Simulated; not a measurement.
**Run report: C$_{2}$H$_{6}$ClNOW, single-point calculation**

- system: C$_{2}$H$_{6}$ClNOW
- method: RKS B3LYP-d4/def2-SVP

Some settings of this run were made unusual or wrong on purpose. The geometry comes from this level: PBE0-D4/def2-TZVP. Figures and captions count atoms from 1; the log counts them from 0 in places.

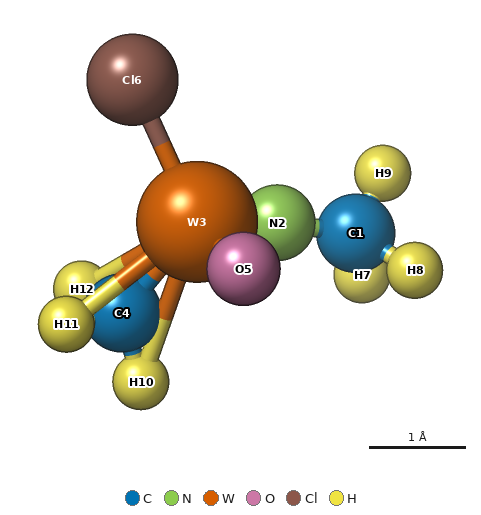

*The input geometry (ball-and-stick view, seen at a tilt; atoms are numbered from 1 in the order of the input). Sticks mark near contacts.*

Input file
```yaml
crystal:
  periodic: [false, false, false]
  atoms:
    - {symbol: C, position_ang: [-1.293524, 0.474845, -0.419970]}
    - {symbol: N, position_ang: [-0.553361, 0.302046, 0.057279]}
    - {symbol: W, position_ang: [0.597730, 0.363186, 0.342938]}
    - {symbol: C, position_ang: [0.971201, -0.877271, 0.154731]}
    - {symbol: O, position_ang: [1.148003, 0.930253, -0.564542]}
    - {symbol: Cl, position_ang: [0.710076, 0.888206, 1.892316]}
    - {symbol: H, position_ang: [-1.839934, -0.226867, -0.603243]}
    - {symbol: H, position_ang: [-1.352973, 0.769570, -1.157185]}
    - {symbol: H, position_ang: [-1.756867, 0.875855, -0.042170]}
    - {symbol: H, position_ang: [0.844374, -1.325488, -0.469423]}
    - {symbol: H, position_ang: [1.652991, -1.025307, 0.303154]}
    - {symbol: H, position_ang: [0.776461, -1.281172, 0.726580]}
basis:
  gaussian: {orbitals: def2-SVP}
hamiltonian: {xc: {name: B3LYP}, dispersion: d4, pseudopotentials: {relativity: scalar}}
output: {forces: true}
```

Launched with:
```bash
dft run in.yaml --threads 4 --pin off --events-out ev --progress --plain --max-ram 11315MiB
```

The program's output
```
Functional definition: B3LYP
  name "B3LYP"
  cite "Stephens, Devlin, Chabalowski & Frisch, J. Phys. Chem. 98, 11623 (1994) doi:10.1021/j100096a001"
  cite "Becke, Phys. Rev. A 38, 3098 (1988) doi:10.1103/PhysRevA.38.3098"
  cite "Lee, Yang & Parr, Phys. Rev. B 37, 785 (1988) doi:10.1103/PhysRevB.37.785"
  cite "Vosko, Wilk & Nusair, Can. J. Phys. 58, 1200 (1980) doi:10.1139/p80-159"
  parameter a0 = 0.2
  parameter ax = 0.72
  parameter ac = 0.81
  exchange = (1 - a0 - ax)*slater_x + ax*b88_x + a0*exact_x
  correlation = (1 - ac)*vwn_rpa_c + ac*lyp_c
1335 factors; integrals over basis functions are off by at most 3.9e-4 eV
mean field evaluation 1: about -19926.7950 eV, gradient 1.5e2 eV
mean field evaluation 2: about -19717.9720 eV, gradient 3.2e2 eV
mean field evaluation 4: about -19968.0136 eV, gradient 2.7e1 eV
mean field evaluation 8: about -19969.1706 eV, gradient 1.0e0 eV
mean field evaluation 16: about -19969.7152 eV, gradient 1.2e-3 eV
mean field -19969.71520876 eV, -733.8734979627 hartree, gradient 2.4e-5 eV, S^2 0.000000; 0 other end points of the search recorded, 0 dependent functions left out
the calculation of the forces begins
reference -19969.71550627 eV, -733.8735088962 hartree; 32, 32 occupied and 104, 104 virtual orbitals, 1335 factors
Total energy: -19970.41930817 eV, -733.8993731390 hartree
Relativity: scalar
Atom 0 at    -1.293524     0.474845    -0.419970 Å, force   -56.919070    -3.524699   -49.377330 eV/Å
Atom 1 at    -0.553361     0.302046     0.057279 Å, force   -30.282340   -25.734379    22.180910 eV/Å
Atom 2 at     0.597730     0.363186     0.342938 Å, force    42.405760     9.721286    82.996231 eV/Å
Atom 3 at     0.971201    -0.877271     0.154731 Å, force    -0.252080   -35.732098   -23.501430 eV/Å
Atom 4 at     1.148003     0.930253    -0.564542 Å, force    53.578350    60.562343   -93.324461 eV/Å
Atom 5 at     0.710076     0.888206     1.892316 Å, force     3.898060    18.249400    53.422180 eV/Å
Atom 6 at    -1.839934    -0.226867    -0.603243 Å, force    -7.872569    -9.896488    -2.450106 eV/Å
Atom 7 at    -1.352973     0.769570    -1.157185 Å, force    -0.521984    10.493557   -25.074980 eV/Å
Atom 8 at    -1.756867     0.875855    -0.042170 Å, force   -29.232855    24.472671    20.816552 eV/Å
Atom 9 at     0.844374    -1.325488    -0.469423 Å, force    -5.075308   -16.310442   -22.891720 eV/Å
Atom 10 at     1.652991    -1.025307     0.303154 Å, force    41.948800    -8.383697     7.308678 eV/Å
Atom 11 at     0.776461    -1.281172     0.726580 Å, force   -11.674765   -23.917454    29.895476 eV/Å
Dipole moment:    -0.136933    -0.333888    -0.260270 e Å
```

What the run reported

- outcome: converged
- total energy: −19970.4193 eV
- mean-field energy: −19969.7155 eV
- dispersion energy: −0.7038 eV
- SCF solution under orbital rotations: stable
- largest force (length of the vector): 123.482 eV/Å
- dipole moment: 2.14 D
- hardware: 4 threads of Arm Neoverse V2, 23 GiB of memory available, shared host
- wall time: 3.6 s (CPU time 13 s)
- peak memory: 0.66 GiB

Diagnosis

The input was spoiled on purpose: squeeze. The run converged all the same; its numbers are those of the faulty input and shouldn't be used.
